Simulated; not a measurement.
# C (Fd-3m): V_C-V_C, q = +2, part 2 of 2

One charge state (+2) of a complex in C (Fd-3m), run in a cell of 128 host atoms with 2 C taken out.

Plane-wave PAW DFT, PBEsol; relaxation and single points of a defect supercell at fixed charge in a uniform background.

So far: The starting structure; Relaxation, PBEsol.

**3. Levels and charges at this geometry**

Level of this step: plane-wave PAW DFT, PBEsol; single point of a charged defect supercell on the structure relaxed with PBEsol; PAW set soft_1.

The relaxed structure is kept and the sampling changed to a 2×2×2 shifted mesh. This run also reports how far each state near the gap is spread.

The sampling is now a 2×2×2 shifted mesh.

Contents of qp2.point/input.yaml:

```yaml
crystal:
  checkpoint: "../qp2.relax.run"
  host: checkpoint
total_charge: 2
basis:
  ecutwfc: 420
  xc_grid: 2
hamiltonian:
  xc: pbesol
  pseudopotentials: { kind: paw, paw: { folder: soft_1 }, xc_functional: pbe }
kpoints:
  mp_grid: { grid: [2, 2, 2], shift: [0.5, 0.5, 0.5] }
scf:
  occupations: { method: fermi_dirac, width: 0.01 }
  max_iter: 100
output:
  forces: true
  eigenvalues: true
  charged_corrections:
    epsilon: 5.87
    static_epsilon: 5.87
    defect_position: [0.40625, 0.53125, 0.53125]
  eigenstates: { localisation: true }
  populations: true
checkpoint:
  read: "../qp2.relax.run"
  write: "../qp2.point.run"
  compress: false
  write_wavefunctions: false
  write_every: 100000
```

Launch:

```console
$ dft run input.yaml --threads 4 --pin off --max-ram 15073MiB --backend cpu --events-out ev --progress --plain --runs-dir out
```

Numbers of over 12 decimals in the logs are rounded to 6 here.

What it wrote:

```text
[...]
crystal.checkpoint: the structure is that of <dir>, a `relax` run, at its step 7: its result, under pbesol at a charge of 2 e; 126 atoms read, 0 with a starting moment; crystal.structure_sha256 for this input is
[...]
Crystal: 126 atoms, lattice volume = 718.100 Å³
Basis set: ecut = 420 eV, 14163 PW (Γ), exchange–correlation on 144×144×144 points (8 copies of the dense FFT grid, shifted against one another)
Bands: 377, of which v1, the nominal top of the filled ones, is band 251 counted from 1 (250 counted from 0)
Symmetry: 1 space group operations
[...]
k-points: 4 of 8 (time reversal used)
[...]
SCF iter   6: F=-31098.973768 eV  HF=-31098.973768 eV  |F-HF|=1.82e-11  |Δ(HF+E_count)|=   3.22e-8  Δρ=9.87e-7  dr2=1.09e-8  ethr=1.99e-11  ⟨swp⟩=13.0  Hψ=7884  notcnv=0
SCF 1 converged in 6 iterations: F = -31098.973768 eV  dr2 = 1.09e-8
[...]
SCF converged after 6 iterations
Free energy (F): -31098.973768 eV
[...]
Internal energy: -31098.973768 eV  (E = F + TS)
E sigma→0 (E₀):  -31098.973768 eV
Fermi energy:    13.314652 eV
[...]
--- Forces (eV/Å), atoms counted from 1 ---
  atom   1  C      0.03167624     0.04058486     0.04328727
  atom   2  C     -0.04243588    -0.04013708    -0.03910211
  [... 45 atoms left out ...]
  atom  48  C      0.01526867     0.10817717    -0.13032647
  [... 4 atoms left out ...]
  atom  53  C      0.20535551     0.05119572     0.04798100
  atom  54  C      0.03206563    -0.12108524     0.08841487
  [... 5 atoms left out ...]
  atom  60  C      0.03845082     0.08883092    -0.12127067
  [... 15 atoms left out ...]
  atom  76  C     -0.05139837    -0.02999244     0.03826074
  atom  77  C     -0.03106072    -0.08679977     0.12047555
  atom  78  C     -0.02006658     0.12829659    -0.10744190
  [... 3 atoms left out ...]
  atom  82  C     -0.05205562     0.03800031    -0.02917671
  atom  83  C     -0.03082508     0.11682701    -0.08966288
  atom  84  C     -0.20829730    -0.05293023    -0.05365475
  [... 42 atoms left out ...]
  max |Σ_I F_I| component: 2.08e-6 eV/Å
--- Charged-cell corrections in eV (Makov–Payne, q = +2.000 e, ε = 5.870) ---
[...]
E_corr1          = +1.582420  (monopole, q²α_M/2εL)
[...]
--- Band table (eV) ---
[...]
[... further k-points left out ...]
--- Löwdin populations: 126 sites ---
  site symbol       q [e]
     0      C      3.9756
     1      C      3.9759
  [... 45 atoms left out ...]
    47      C      3.9667
  [... 4 atoms left out ...]
    52      C      3.9431
    53      C      3.9441
  [... 5 atoms left out ...]
    59      C      3.9443
  [... 15 atoms left out ...]
    75      C      3.9663
    76      C      3.9443
    77      C      3.9667
  [... 3 atoms left out ...]
    81      C      3.9663
    82      C      3.9443
    83      C      3.9429
  [... 42 atoms left out ...]
  spilling = 0.003477 (of n_electrons = 502.000000)
```

Elapsed: 87 s, on 4 threads of Arm Neoverse V2, shared host; peak memory 4.9 GiB; 5.7 min of CPU time.

In the SCF lines HF is the Harris–Foulkes energy and dr2 the Hartree energy of the density residual, in eV; the loop may stop once dr2 is under the threshold and the program's other checks hold. Hψ counts applications of the Hamiltonian.

Under PBEsol at a 2×2×2 shifted mesh the largest force component on this structure is 0.21 eV/Å, so it isn't at rest in these settings.

From eigenstates.tsv, first k-point; energies on the run's zero. The participation number counts the atoms that a state is spread over, of 126; bands count from 0.

```
spin  band  energy (eV)  occupation  participation  largest share on  share
both   245       11.777        2.00           85.5               C77   0.03
both   246       11.843        2.00          109.5                C2   0.02
both   247       12.081        2.00           58.1               C53   0.06
both   248       12.287        2.00           99.0               C77   0.03
both   249       12.682        2.00          102.6               C54   0.02
both   250       12.876        2.00          118.7               C53   0.01
both   251       13.909        0.00           11.8               C53   0.19
both   252       14.016        0.00           12.7               C60   0.14
both   253       14.555        0.00           11.9               C53   0.19
both   254       14.872        0.00           12.3               C77   0.14
both   255       17.840        0.00          105.4               C43   0.01
```

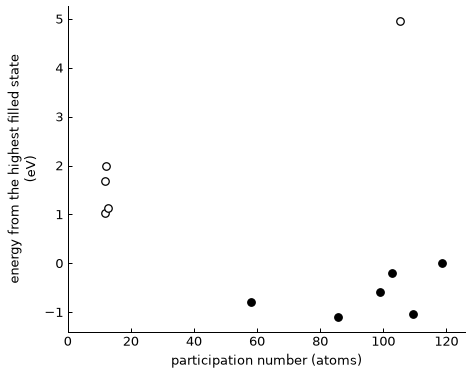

States next to the filling edge at the first k-point: energy against spread. Filled marks are occupied, open marks empty.

Under PBEsol at the first k-point of a 2×2×2 shifted mesh, the highest filled state is spread over 119 of 126 atoms, and the lowest empty one, 1.03 eV above it, is spread over 12 of 126 atoms.

Valence electrons by atom (Löwdin), nearest atoms first, with the excess over far atoms of the same element, which can also hold differences between inequivalent host sites (the log counts sites from 0):

```
atom  distance from the centre (Å)  electrons  excess
 C77                          2.05      3.944  -0.030
 C83                          2.05      3.944  -0.030
 C54                          2.05      3.944  -0.030
 C53                          2.05      3.943  -0.031
 C60                          2.05      3.944  -0.030
 C84                          2.06      3.943  -0.031
 C78                          2.59      3.967  -0.007
 C76                          2.59      3.966  -0.008
```

From the caveats of place-levels on the PBEsol run of this state at a 2×2×2 shifted mesh, each cut to its opening words:

- charge +2: it parts from the run at its places by a charge that spreads by about 1.6 Å along one vector (1.4 Å or more is wide), by its potential at epsilon 5.87, taken [...]
- charge +2: a band-filling correction moves a carrier to the host's band edge, which changes its energy by -0.273 eV

**4. Results**

- charge: +2
- total moment: none, the run has no spin polarisation
- energy gained in the first finished relaxation of this state as set up: 8.50 eV, from the randomly displaced start
- largest displacement from the ideal sites: 0.12 Å
- atoms nearest to the centre: C 2.05, C 2.05, C 2.05, C 2.05, C 2.05, C 2.06 Å
- highest filled state at the first k-point: spread over 119 of 126 atoms
- lowest empty state at the first k-point: 1.03 eV above it, spread over 12 of 126 atoms

**Reading.** At charge +2 the cell relaxes by 8.50 eV from its start (a figure that depends in part on that start) in its first finished relaxation; after the last one (PBEsol) atoms stand up to 0.12 Å from the ideal sites; at the first k-point the highest filled state is spread over 119 of 126 atoms and the lowest empty one lies 1.03 eV above it. place-levels (PBEsol) holds charge +2 at 0 μB (lowest) and 2 μB (0.96 eV over the lowest), and puts (+2/+1) at 0.00 eV (with band filling) above the valence top, with a gap of 4.02 eV. The energy fell by 8.500 eV from the randomly displaced start; against the sites as typed, C84 ends farthest off, by 0.12 Å, once the mean shift is taken out. Against a neutral run at the same places, place-levels reads the difference in charge as wide (1.64 Å where it is widest against the cell, wide from 1.42 Å); the carrier so read can be that of either run. Under PBEsol at a 2×2×2 shifted mesh, the place-levels run that reads this state adds a band-filling term of -0.27 eV, which it does where it finds carriers beyond a band edge of the host. Limits: PBEsol makes the gap too small and tends to spread out bound carriers; force components of up to 0.21 eV/Å remain in a run at the final settings.

[Logs are printed without paths, hosts, clocks, repeated set-up lines and the standing remarks that a program may print on its own settings, such as how far it seeks lower states.]

[Hosts, paths, dates, database ids (printed as entryN), source tags and the programs' standing remarks are cut or masked in the printed files.]

[A defect's name tells the site on which it was built; relaxed atoms can leave that site.]

[For some hosts the program warned that the k-mesh of the response run may be too coarse for force constants and the static dielectric constant; such warnings are not shown here.]
